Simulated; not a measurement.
# Phonons of CaF2 (Fluorite, Fm-3m) against volume, part 2 of 3

Aim: how do the optical modes of CaF2 (Fluorite, Fm-3m) move with volume?

DFT LDA, scalar-relativistic, plane waves, PAW; PAW set soft_1.

So far. Step 3 (Tight relaxation): The forces vanish by symmetry and the pressure is -0.009 GPa, within the tolerances set. The cell now holds 12.59 Å³/atom.

## 4. Modes at rest

The modes at rest are the reference of the series, and the response to a field gives the dielectric tensor and the Born charges.

Contents of input.yaml:

```yaml
crystal:
  lattice:
    - [0.0, 2.6627689205, 2.6627689205]
    - [2.6627689205, 0.0, 2.6627689205]
    - [2.6627689205, 2.6627689205, 0.0]
  atoms:
    - { symbol: F, position: [0.25, 0.25, 0.25] }
    - { symbol: F, position: [0.75, 0.75, 0.75] }
    - { symbol: Ca, position: [0.0, 0.0, 0.0] }
kpoints:
  mp_grid: { grid: [8, 8, 8] }
hamiltonian:
  xc: lda
  pseudopotentials: { kind: paw, paw: { folder: soft_1 }, xc_functional: pbe }
scf:
  occupations: { method: fixed }
output:
  eigenvalues: true
phonons:
  method: dfpt
  dielectric: true
  rigid_motions: translations
  raman: true
```

Launch:

```
$ dft run input.yaml --threads 4 --pin off --max-ram 10240MiB --backend cpu --events-out ev --progress --plain --runs-dir out
```

Numbers of over 12 decimals in the logs are rounded to 6 here.

The program printed:

```text
[...]
Crystal: 3 atoms, lattice volume = 37.760 Å³
Basis set: ecut = 420 eV, 725 PW (Γ), exchange–correlation on 54×54×54 points (8 copies of the dense FFT grid, shifted against one another)
Bands: 16, of which v1, the nominal top of the filled ones, is band 12 counted from 1 (11 counted from 0)
Symmetry: 48 space group operations
k-points: 95 of 512 (irreducible under 4 space group operations, time reversal used)
[...]
SCF iter   1: F=—  HF=-3370.017437 eV  |F-HF|=—  |Δ(HF+E_count)|=         —  Δρ=1.78e-1  dr2=1.12e1  ethr=3.10e-3  ⟨swp⟩=4.7  Hψ=7775  notcnv=0  defer=164
[...]
SCF iter   9: F=-3366.665324 eV  HF=-3366.665324 eV  |F-HF|=7.28e-12  |Δ(HF+E_count)|=  3.23e-11  Δρ=1.31e-7  dr2=8.54e-12  ethr=1.00e-12  ⟨swp⟩=4.0  Hψ=6597  notcnv=0
SCF 1 converged in 9 iterations: F = -3366.665324 eV  dr2 = 8.54e-12
[...]
DFPT response loops at Γ: preconditioner auto → none (the input reference at scf.mixing.eps_inf says where Resta's filter doesn't serve); β = 0.50; Broyden in place of MSR1
── the response to a field inside a basis, on 8×8×8 k-points: an SCF that follows is theirs, and a resumed run solves both again ──
Bands: 13, of which v1, the nominal top of the filled ones, is band 12 counted from 1 (11 counted from 0)
k-points: 60 of 512 (irreducible under 12 space group operations)
[...]
Eigensolver: Dense (60 Hₖ)
SCF iter   1: F=—  HF=-3366.667252 eV  |F-HF|=—  |Δ(HF+E_count)|=         —  Δρ=7.72e-4  dr2=3.46e-5  ethr=1.00e-1
[...]
SCF iter   6: F=-3366.667237 eV  HF=-3366.667237 eV  |F-HF|=0.00e0  |Δ(HF+E_count)|=  1.23e-10  Δρ=7.85e-8  dr2=8.74e-13  ethr=2.69e-12
SCF 1 converged in 6 iterations: F = -3366.667237 eV  dr2 = 8.74e-13
[...]
SCF converged after 9 iterations
Free energy (F): -3366.665324 eV
[...]
Internal energy: -3366.665324 eV  (E = F + TS)
E sigma→0 (E₀):  -3366.665324 eV
Fermi energy:    3.664290 eV
[...]
--- Band table (eV; the first three rows and the last of 95) ---
  k-point 0: bands = [... 8 lower, 1.2480, 3.3924, 3.3924, 3.3924, 11.0432, 12.9857, 12.9857, 15.4658]
  k-point 1: bands = [... 8 lower, 1.4060, 3.1872, 3.3106, 3.3106, 11.4616, 13.0275, 13.0275, 15.2935]
  k-point 2: bands = [... 8 lower, 1.7776, 2.7606, 3.1069, 3.1069, 12.3835, 13.1244, 13.1244, 15.0115]
  k-point 94: bands = [... 8 lower, 2.5204, 2.5204, 3.3390, 3.5610, 12.1030, 13.6812, 13.9825, 13.9825]
--- Phonons (Γ-DFPT): 2 representative perturbations + reference, on 95 of 512 k-points (Σ response iterations 6) ---
  k mesh reduced under 4 symmetry operations, with k and −k counted as one. Each operation leaves every solved perturbation unchanged. A smaller set is not considered because the run solves the response to a homogeneous field
  ASR residual: 7.555e-5 → 0.000e0 eV/Å²; symmetrization residual: 9.335e-7 eV/Å²
  ASR residual per site (eV/Å²): 7.55e-5 7.55e-5 3.81e-5
  Γ frequencies (cm⁻¹): 0.00 0.00 0.00 277.87 277.87 277.87 338.81 338.81 338.81
  ε∞ (high-frequency dielectric tensor):
        2.369646    -0.000000     0.000000
        0.000000     2.369646     0.000000
       -0.000000     0.000000     2.369646
  ε⁰ (static dielectric tensor: ions relaxed, cell fixed):
        7.271849     0.000000     0.000000
        0.000000     7.271849     0.000000
        0.000000     0.000000     7.271849
  ε⁰ − ε∞ (ionic part):
        4.902204     0.000000     0.000000
        0.000000     4.902204     0.000000
        0.000000     0.000000     4.902204
  softest optical mode at Γ: 277.87 cm⁻¹; the repairs (sum rule, projections) moved no ω² at Γ by more than (1.10 cm⁻¹)²
  Born effective charges Z* (e; rows j = field, columns β = displacement):
    site 0:
        -1.19008    0.00000    0.00000
         0.00000   -1.19008    0.00000
         0.00000   -0.00000   -1.19008
    site 1:
        -1.19008   -0.00000    0.00000
         0.00000   -1.19008    0.00000
         0.00000   -0.00000   -1.19008
    site 2:
         2.38017    0.00000   -0.00000
        -0.00000    2.38017   -0.00000
         0.00000    0.00000    2.38017
  Z* charge neutrality: 1.653e-5 e pre-enforcement
  k-mesh period / interband length: 30.1 Å / 0.87 Å = 34.60 at k = (0.0000, 0.0000, 0.0000), direct gap 7.651 eV — 14 or more, which is no proof of convergence
  Raman tensors (in the event stream and the table raman_tensors.tsv): an entry may err by 3.2e-3 Å², one of the second-order susceptibility by 1.4e-20 pm/V (basis, points and sum rule); their sum over the sites missed zero by 5.205e-18 Å² ahead of its enforcement
  optical modes at Γ without the LO–TO term, one row a degenerate level:
      ω (cm⁻¹)  modes    IR ((D/Å)²/amu)  static Raman (Å⁴/amu)  depolarisation
        277.87      3            20.1028                 0.0000               —
        338.81      3             0.0000                 2.8644           0.750
  optical modes at Γ + LO–TO along q̂ = [1.0000, 0.0000, 0.0000]:
      ω (cm⁻¹)  modes    IR ((D/Å)²/amu)  static Raman (Å⁴/amu)  depolarisation
        277.87      2            13.4019                 0.0000               —
        338.81      3             0.0000                 2.8644           0.750
        486.76      1             6.7009                 0.0000               —
  optical modes at Γ + LO–TO along q̂ = [0.0000, 1.0000, 0.0000]:
      ω (cm⁻¹)  modes    IR ((D/Å)²/amu)  static Raman (Å⁴/amu)  depolarisation
        277.87      2            13.4019                 0.0000               —
        338.81      3             0.0000                 2.8644           0.750
        486.76      1             6.7009                 0.0000               —
  optical modes at Γ + LO–TO along q̂ = [0.0000, 0.0000, 1.0000]:
      ω (cm⁻¹)  modes    IR ((D/Å)²/amu)  static Raman (Å⁴/amu)  depolarisation
        277.87      2            13.4019                 0.0000               —
        338.81      3             0.0000                 2.8644           0.750
        486.76      1             6.7009                 0.0000               —
```

Run time: 66 s. Hardware: 4 threads of Arm Neoverse V1, shared host; peak memory 0.74 GiB.

This step gave:

```
sum-rule residual before enforcement                    : 7.55e-5 eV/Å²
miss of the charge sum rule                             : 1.65e-5 e
point group                                             : m-3m
highest optical mode at the zone centre (no LO-TO term) : 338.8 cm⁻¹
lowest optical zone-centre mode                         : 277.9 cm⁻¹
mean high-frequency dielectric constant                 : 2.370
largest Born charge (third of the trace)                : 2.380 e
mean static dielectric constant                         : 7.272
top of the zone-centre spectrum with the field          : 486.8 cm⁻¹
```

Without the LO-TO term. Patterns of degenerate modes are one choice out of their space. The modes at Γ (shares of kinetic energy by element, %):

```csv
mode,frequency (cm⁻¹),symmetry,F %,Ca %
1,0.0,acoustic,49,51
2,0.0,acoustic,49,51
3,0.0,acoustic,49,51
4,277.9,T1u,51,49
5,277.9,T1u,51,49
6,277.9,T1u,51,49
7,338.8,T2g,100,0
8,338.8,T2g,100,0
9,338.8,T2g,100,0
```

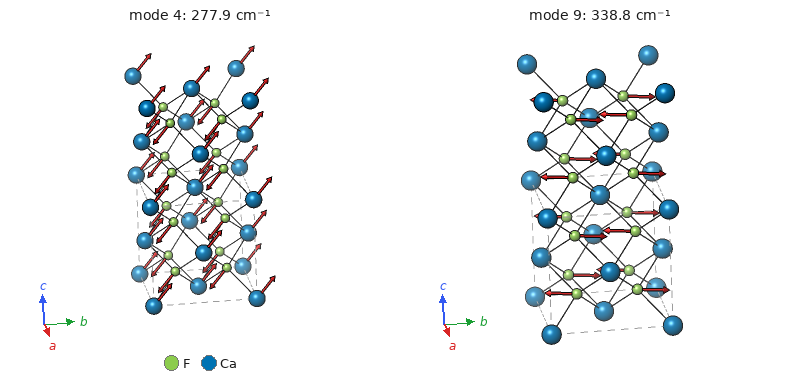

Displacement patterns of modes 4 and 9 at Γ; arrows are exaggerated. 1×1×2 conventional cells are drawn. Some periodic images of atoms are drawn too.

Optical modes at the zone centre, without and with the macroscopic field of the longitudinal modes; each column is sorted by frequency, so a row need not hold one and the same mode. Modes with and without the field, by row:

```csv
rank among optical modes,no field (cm⁻¹),"q along (1, 0, 0) (cm⁻¹)"
1,277.9,277.9
2,277.9,277.9
3,277.9,338.8
4,338.8,338.8
5,338.8,338.8
6,338.8,486.8
```

Born charge (rows field, columns displacement) (e), principal values of the symmetric part by kind of site:

```csv
atom,atoms with these values,low,middle,high,mean
F1,2,-1.19,-1.19,-1.19,-1.19
Ca3,1,2.38,2.38,2.38,2.38
```

In full for Ca3:

```
2.38 0.00 0.00
0.00 2.38 0.00
0.00 0.00 2.38
```

High-frequency dielectric tensor:

```
2.37 0.00 0.00
0.00 2.37 0.00
0.00 0.00 2.37
```

Static dielectric tensor (ions relaxed, fixed cell):

```
7.27 0.00 0.00
0.00 7.27 0.00
0.00 0.00 7.27
```

Transverse modes. Lines of the infrared spectrum (strongest = 100):

```csv
position (cm⁻¹),label,relative intensity
278,T1u,100
339,T2g,0.0
```

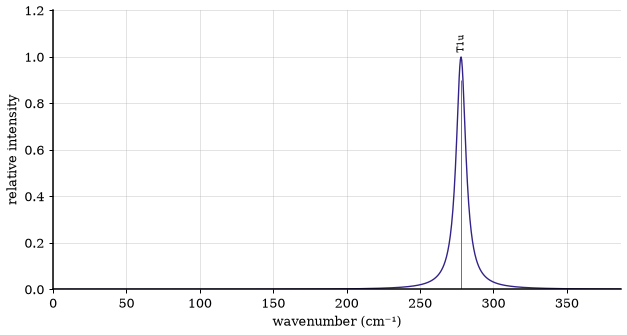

The infrared spectrum, broadened with Lorentzians of width 8 cm⁻¹; bars mark the lines.

Activity x (w_L - w)^4 (n + 1)/w, 532 nm, 300 K; modes without the macroscopic field alone. Lines of the Raman spectrum (strongest = 100):

```csv
position (cm⁻¹),label,relative intensity
278,T1u,0.0
339,T2g,100
```

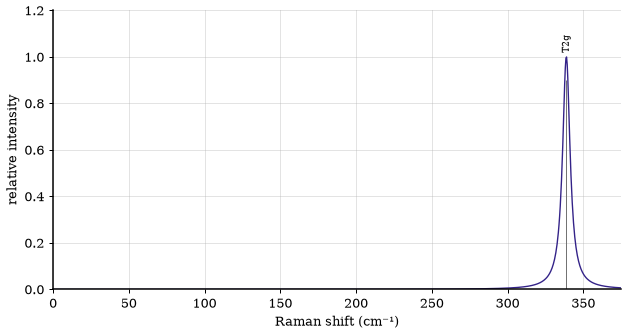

The Raman spectrum, broadened with Lorentzians of width 6 cm⁻¹; bars mark the lines.

Before it was imposed, the acoustic sum rule was missed by 7.6e-5 eV/Å² and the charge sum rule by 1.7e-5 e. Small misses are needed for a sound result but don't prove that mesh and cutoff are converged. The lowest optical mode is real, 278 cm⁻¹.

## 5. Ground state of a member: 1.06 times the volume at rest

The cell is set to 1.06 times the volume at rest; symmetry leaves nothing else free, so this is a single point.

input.yaml, the sections that differ from step 4:

```yaml
crystal:
  lattice:
    - [0.0, 2.7149933345, 2.7149933345]
    - [2.7149933345, 0.0, 2.7149933345]
    - [2.7149933345, 2.7149933345, 0.0]
  atoms:
    - { symbol: F, position: [0.25, 0.25, 0.25] }
    - { symbol: F, position: [0.75, 0.75, 0.75] }
    - { symbol: Ca, position: [0.0, 0.0, 0.0] }
output:
  forces: true
  stress: true
  eigenvalues: true
# kpoints, hamiltonian, scf: as in step 4
# phonons: removed
```

The program printed:

```text
[...]
Crystal: 3 atoms, lattice volume = 40.025 Å³
Basis set: ecut = 420 eV, 749 PW (Γ)
Bands: 16, of which v1, the nominal top of the filled ones, is band 12 counted from 1 (11 counted from 0)
Symmetry: 48 space group operations
[...]
k-points: 29 of 512
[...]
SCF iter   1: F=—  HF=-3370.080245 eV  |F-HF|=—  |Δ(HF+E_count)|=         —  Δρ=1.79e-1  dr2=1.20e1  ethr=3.10e-3  ⟨swp⟩=4.4  Hψ=2341  notcnv=0  defer=46
[...]
SCF iter   8: F=-3366.626558 eV  HF=-3366.626558 eV  |F-HF|=1.69e-9  |Δ(HF+E_count)|=   5.45e-8  Δρ=1.98e-6  dr2=1.88e-9  ethr=4.17e-10  ⟨swp⟩=6.3  Hψ=2590  notcnv=0
SCF 1 converged in 8 iterations: F = -3366.626558 eV  dr2 = 1.88e-9
[...]
SCF converged after 8 iterations
Free energy (F): -3366.626558 eV
[...]
Internal energy: -3366.626558 eV  (E = F + TS)
E sigma→0 (E₀):  -3366.626558 eV
Fermi energy:    3.069168 eV
[...]
--- Stress (GPa, compression-positive) ---
       -5.178582       0.000000       0.000000
       -0.000000      -5.178582       0.000000
        0.000000      -0.000000      -5.178582
  P = ⅓ Tr σ = -5.1786 GPa (-51.786 kbar)
--- Band table (eV; the first three rows and the last of 29) ---
  k-point 0: bands = [... 8 lower, 0.8513, 2.8063, 2.8063, 2.8063, 10.0947, 12.1790, 12.1790, 14.4015]
  k-point 1: bands = [... 8 lower, 0.9872, 2.6128, 2.7307, 2.7307, 10.5028, 12.2139, 12.2139, 14.2439]
  k-point 2: bands = [... 8 lower, 1.3106, 2.2111, 2.5397, 2.5397, 11.4231, 12.2966, 12.2966, 13.9795]
  k-point 28: bands = [... 8 lower, 1.9861, 1.9861, 2.7736, 2.9748, 11.3369, 12.8058, 13.0252, 13.0252]
```

The job ended after 0.61 s (4 threads; peak memory 0.27 GiB).

This step gave:

- pressure: -5.179 GPa
- gap on the k-mesh: 7.026 eV
- volume per atom: 13.34 Å³

The forces vanish by symmetry, at a pressure of -5.18 GPa.

## 6. Modes of this member: 1.06 times the volume at rest

The zone-centre modes follow for 1.06 times the volume at rest, with the response to a field.

Edit input.yaml of step 5 so:

```diff
@@ -17,4 +17,6 @@
 output:
-  forces: true
-  stress: true
   eigenvalues: true
+phonons:
+  method: dfpt
+  dielectric: true
+  rigid_motions: translations
```

The program printed:

```text
[...]
Crystal: 3 atoms, lattice volume = 40.025 Å³
Basis set: ecut = 420 eV, 749 PW (Γ), exchange–correlation on 54×54×54 points (8 copies of the dense FFT grid, shifted against one another)
Bands: 16, of which v1, the nominal top of the filled ones, is band 12 counted from 1 (11 counted from 0)
Symmetry: 48 space group operations
k-points: 95 of 512 (irreducible under 4 space group operations, time reversal used)
[...]
SCF iter   1: F=—  HF=-3370.080295 eV  |F-HF|=—  |Δ(HF+E_count)|=         —  Δρ=1.79e-1  dr2=1.20e1  ethr=3.10e-3  ⟨swp⟩=4.6  Hψ=7690  notcnv=0  defer=162
[...]
SCF iter   9: F=-3366.626558 eV  HF=-3366.626558 eV  |F-HF|=5.73e-11  |Δ(HF+E_count)|=  5.28e-10  Δρ=3.67e-7  dr2=6.21e-11  ethr=1.00e-12  ⟨swp⟩=8.0  Hψ=9744  notcnv=0
SCF 1 converged in 9 iterations: F = -3366.626558 eV  dr2 = 6.21e-11
[...]
SCF converged after 9 iterations
Free energy (F): -3366.626558 eV
[...]
Internal energy: -3366.626558 eV  (E = F + TS)
E sigma→0 (E₀):  -3366.626558 eV
Fermi energy:    3.069200 eV
[...]
--- Band table (eV; the first three rows and the last of 95) ---
  k-point 0: bands = [... 8 lower, 0.8513, 2.8064, 2.8064, 2.8064, 10.0947, 12.1790, 12.1790, 14.4014]
  k-point 1: bands = [... 8 lower, 0.9872, 2.6129, 2.7308, 2.7308, 10.5028, 12.2138, 12.2138, 14.2438]
  k-point 2: bands = [... 8 lower, 1.3106, 2.2111, 2.5398, 2.5398, 11.4231, 12.2966, 12.2966, 13.9794]
  k-point 94: bands = [... 8 lower, 1.9861, 1.9861, 2.7737, 2.9748, 11.3369, 12.8058, 13.0252, 13.0252]
[...]
ASR residual: 2.337e-4 → 0.000e0 eV/Å²; symmetrization residual: 2.027e-6 eV/Å²
  ASR residual per site (eV/Å²): 2.34e-4 2.34e-4 1.17e-4
  Γ frequencies (cm⁻¹): 0.00 0.00 0.00 236.34 236.34 236.34 307.53 307.53 307.53
  ε∞ (high-frequency dielectric tensor):
        2.330305    -0.000000    -0.000000
        0.000000     2.330305     0.000000
        0.000000    -0.000000     2.330305
  ε⁰ (static dielectric tensor: ions relaxed, cell fixed):
        8.650728    -0.000000    -0.000000
       -0.000000     8.650728    -0.000000
       -0.000000    -0.000000     8.650728
  ε⁰ − ε∞ (ionic part):
        6.320423    -0.000000    -0.000000
       -0.000000     6.320423    -0.000000
       -0.000000    -0.000000     6.320423
[...]
Born effective charges Z* (e; rows j = field, columns β = displacement):
    site 0:
        -1.18332   -0.00000    0.00000
        -0.00000   -1.18332   -0.00000
         0.00000    0.00000   -1.18332
    site 1:
        -1.18332   -0.00000    0.00000
        -0.00000   -1.18332   -0.00000
         0.00000    0.00000   -1.18332
    site 2:
         2.36663    0.00000   -0.00000
         0.00000    2.36663    0.00000
         0.00000   -0.00000    2.36663
  Z* charge neutrality: 1.943e-5 e pre-enforcement
[...]
optical modes at Γ without the LO–TO term, one row a degenerate level:
      ω (cm⁻¹)  modes    IR ((D/Å)²/amu)
        236.34      3            19.8748
        307.53      3             0.0000
  optical modes at Γ + LO–TO along q̂ = [1.0000, 0.0000, 0.0000]:
      ω (cm⁻¹)  modes    IR ((D/Å)²/amu)
        236.34      2            13.2499
        307.53      3             0.0000
        455.35      1             6.6249
  optical modes at Γ + LO–TO along q̂ = [0.0000, 1.0000, 0.0000]:
      ω (cm⁻¹)  modes    IR ((D/Å)²/amu)
        236.34      2            13.2499
        307.53      3             0.0000
        455.35      1             6.6249
  optical modes at Γ + LO–TO along q̂ = [0.0000, 0.0000, 1.0000]:
      ω (cm⁻¹)  modes    IR ((D/Å)²/amu)
        236.34      2            13.2499
        307.53      3             0.0000
        455.35      1             6.6249
```

Wall time 8.8 s (4 threads); peak memory 0.49 GiB.

This step gave:

* sum-rule residual before enforcement: 2.34e-4 eV/Å²
* miss of the charge sum rule: 1.94e-5 e
* highest optical mode at the zone centre (no LO-TO term): 307.5 cm⁻¹
* lowest optical zone-centre mode: 236.3 cm⁻¹
* mean high-frequency dielectric constant: 2.330
* largest Born charge (third of the trace): 2.367 e
* mean static dielectric constant: 8.651
* top of the zone-centre spectrum with the field: 455.4 cm⁻¹

Without the LO-TO term. Patterns of degenerate modes are one choice out of their space. Modes at Γ, with each element's share of the kinetic energy:

```csv
mode,frequency (cm⁻¹),symmetry,F %,Ca %
1,0.0,acoustic,49,51
2,0.0,acoustic,49,51
3,0.0,acoustic,49,51
4,236.3,T1u,51,49
5,236.3,T1u,51,49
6,236.3,T1u,51,49
7,307.5,T2g,100,0
8,307.5,T2g,100,0
9,307.5,T2g,100,0
```

Transverse modes. Infrared lines, with heights relative to the strongest:

```csv
position (cm⁻¹),label,relative intensity
236,T1u,100
308,T2g,0.0
```

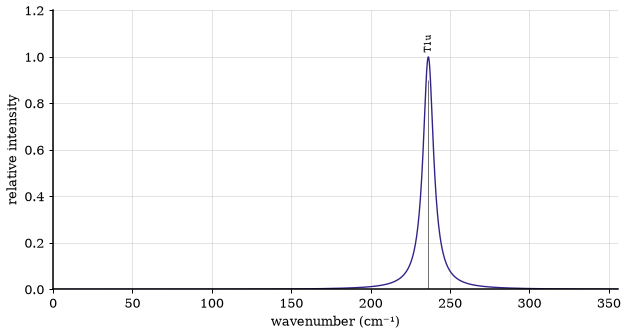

The infrared spectrum, broadened with Lorentzians of width 8 cm⁻¹; bars mark the lines.

Without the LO-TO term the lowest optical mode is real, 236 cm⁻¹, and the highest lies at 307.5 cm⁻¹.

Between step 4 and this run (volume ratio 1.06) the value for the mean static dielectric tensor (ions relaxed, fixed cell) moves from 7.27 to 8.65 (+19 %).

## 7. Ground state of a member: 0.9 times the volume at rest

The cell is set to 0.9 times the volume at rest; symmetry leaves nothing else free, so this is a single point.

input.yaml, the sections that differ from step 6:

```yaml
crystal:
  lattice:
    - [0.0, 2.5708751264, 2.5708751264]
    - [2.5708751264, 0.0, 2.5708751264]
    - [2.5708751264, 2.5708751264, 0.0]
  atoms:
    - { symbol: F, position: [0.25, 0.25, 0.25] }
    - { symbol: F, position: [0.75, 0.75, 0.75] }
    - { symbol: Ca, position: [0.0, 0.0, 0.0] }
output:
  forces: true
  stress: true
  eigenvalues: true
# kpoints, hamiltonian, scf: as in step 6
# phonons: removed
```

The program printed:

```text
[...]
Crystal: 3 atoms, lattice volume = 33.984 Å³
Basis set: ecut = 420 eV, 645 PW (Γ)
Bands: 16, of which v1, the nominal top of the filled ones, is band 12 counted from 1 (11 counted from 0)
Symmetry: 48 space group operations
[...]
k-points: 29 of 512
[...]
--- Band table (eV; the first three rows and the last of 29) ---
  k-point 0: bands = [... 8 lower, 2.0331, 4.5617, 4.5617, 4.5617, 12.9056, 14.5275, 14.5275, 17.5368]
  k-point 1: bands = [... 8 lower, 2.2362, 4.3351, 4.4687, 4.4687, 13.3396, 14.5851, 14.5851, 17.3336]
  k-point 2: bands = [... 8 lower, 2.7145, 3.8635, 4.2425, 4.2425, 14.2470, 14.7132, 14.7132, 17.0184]
  k-point 28: bands = [... 8 lower, 3.5963, 3.5963, 4.4598, 4.7252, 13.5846, 15.3640, 15.8424, 15.8424]
[key lines of the parts left out:]
SCF converged after 8 iterations
Free energy (F): -3366.520403 eV
Fermi energy:    4.848488 eV
P = ⅓ Tr σ = 13.5668 GPa (135.668 kbar)
```

The job ended after 0.48 s (4 threads; peak memory 0.27 GiB).

This step gave:

```
pressure          : 13.57 GPa
gap on the k-mesh : 8.057 eV
volume per atom   : 11.33 Å³
```

The forces vanish by symmetry, at a pressure of 13.57 GPa.

(Part 2 of 3 ends here.)

[Logs are printed without paths, hosts, clocks, repeated set-up lines and the standing remarks that a program may print on its own settings, such as how far it seeks lower states.]

[Hosts, paths, dates, database ids (printed as entryN), source tags and the programs' standing remarks are cut or masked in the printed files.]
